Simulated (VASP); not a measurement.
## ZnPbN2: pressure against volume scale, fitted and tested on a withheld row

System: ZnPbN2, 1 Pb, 1 Zn and 2 N in the cell, space group P-4m2. It takes the structure of a Materials Project entry for ZnGeAs2 (space group 115 there), with some of its atoms replaced by other elements, volume scaled by an estimate. From the study “A VASP study of ZnPbN2 (RPBE): structure first, properties next”.

Method: RPBE; plane waves and PAW (Pb_d, Zn, N); invented cell (VASP 6.6.1). Settings shared by all rows: PAW datasets (Pb_d, Zn, N), PAW release PBE 64, 6×6×5 k-mesh, ENCUT 520 eV, ISMEAR 0, SIGMA 0.05 eV. All values are for a static lattice at zero temperature.

Computed values, one withheld:

```
volume scale  pressure (GPa)
        0.94            7.32
        0.96               ?
        0.98            2.18
           1            0.03
        1.02           -1.89
        1.04           -3.61
        1.06           -5.13
```

Choose a law, fit it, and give the withheld pressure (volume scale = 0.96).

**Law.** The bulk modulus is B = −dP/d ln V, and it changes with volume, so the pressure is fitted as a parabola in u = ln(V/1). In symbols, P = c0 + c1 u + c2 u², with pressure in GPa.

**Fit.** Least squares on 6 rows gives c0 = 0.02926, c1 = -102.591 and c2 = 244.405.

```csv
volume scale,u,computed,fit,computed − fit
0.94,-0.061875,7.32,7.313,0.007
0.98,-0.020203,2.18,2.202,-0.022
1,0,0.03,0.029,0.001
1.02,0.019803,-1.89,-1.906,0.016
1.04,0.039221,-3.61,-3.618,0.008
1.06,0.058269,-5.13,-5.119,-0.011
```

At V = 1, where u = 0, the slope gives B = −dP/d ln V = 103 GPa. The fit crosses zero pressure at u = 2.8e-4, V = 1.

Shape and fractional positions are held, so this modulus can lie above that of a cell free to relax.

**Prediction.** At volume scale = 0.96, u = -0.040822, so the law predicts 4.625 GPa. The computed value is 4.59 GPa, 0.035 below the prediction (0.7 % of it). The row lies between fitted rows, so this is an interpolation. The miss is 2.7 times the rms residual of the fit, 0.013.

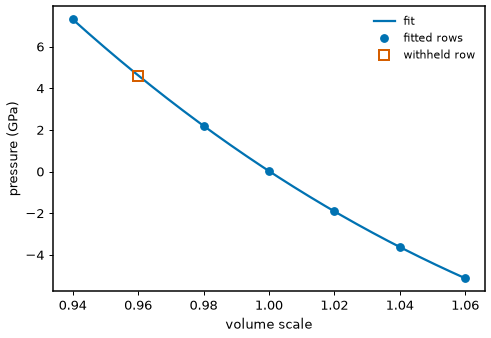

The rows, the fitted law and the withheld row.

Measured cost of this study's runs, whether or not they are used above (VASP, SCF, RPBE, ZnPbN2, 4 atoms, k-mesh 6×6×5, cutoff 520 eV): 7 runs, 23 to 31 s each, on 2 MPI ranks of AMD EPYC 7R43 (Zen 3), shared host.

[Lines on the potential files, build, host, timing and source positions are cut from VASP's logs without a mark.]

[Logs are printed without paths, hosts, clocks, repeated set-up lines and the standing remarks that a program may print on its own settings, such as how far it seeks lower states.]

[Hosts, paths, dates, database ids (printed as entryN), source tags and the programs' standing remarks are cut or masked in the printed files.]

[A measured line is paired with the nearest computed mode of its activity, which favours agreement.]

[In band tables of VASP the shares of atoms and orbitals are scaled to a sum of 1 inside the atoms' spheres.]
